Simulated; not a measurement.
# Ti₅Se₄ seen along its three axes

Ti₅Se₄, tetragonal, space group I4/m (No. 87), with a = 9.683 Å and c = 3.496 Å. The picture shows the structure after relaxing cell and atoms with r²SCAN.

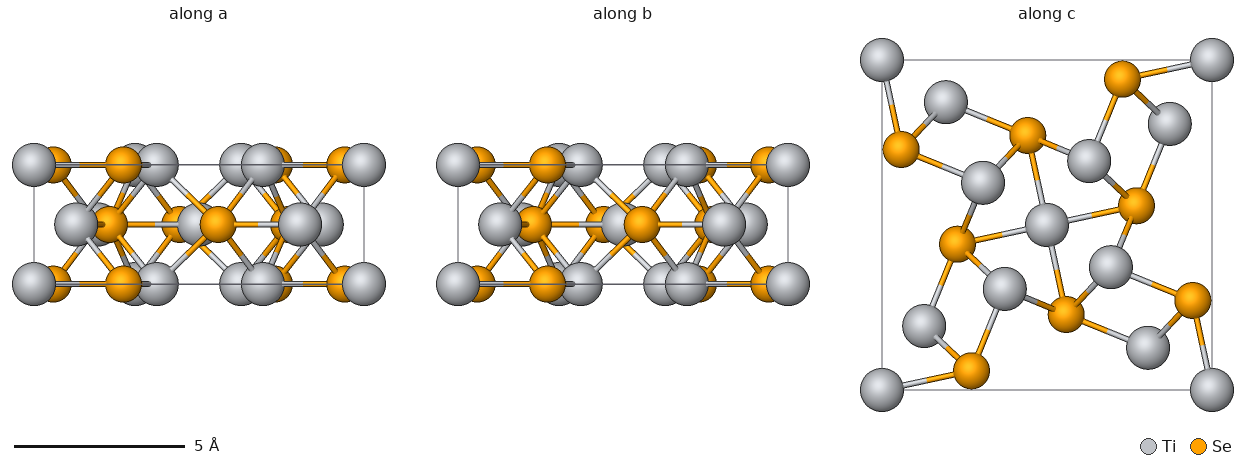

Down c the outline of the cell is a square, 9.68 Å on a side. The other two views show the cell's height c = 3.50 Å.

Atoms that lie behind one another merge in such a view: the 33 balls drawn show at 29 places down a, 29 places down b and 21 places down c.

The structure is taken as given: this run doesn't tell whether it is the form that the compound takes at room conditions.

Run time: 5 min on 1 thread of AMD EPYC 9R45 (Zen 5), shared host (cell relaxation, r2SCAN, Ti5Se4, 9 atoms, k-mesh 12×12×12, cutoff 500 eV).
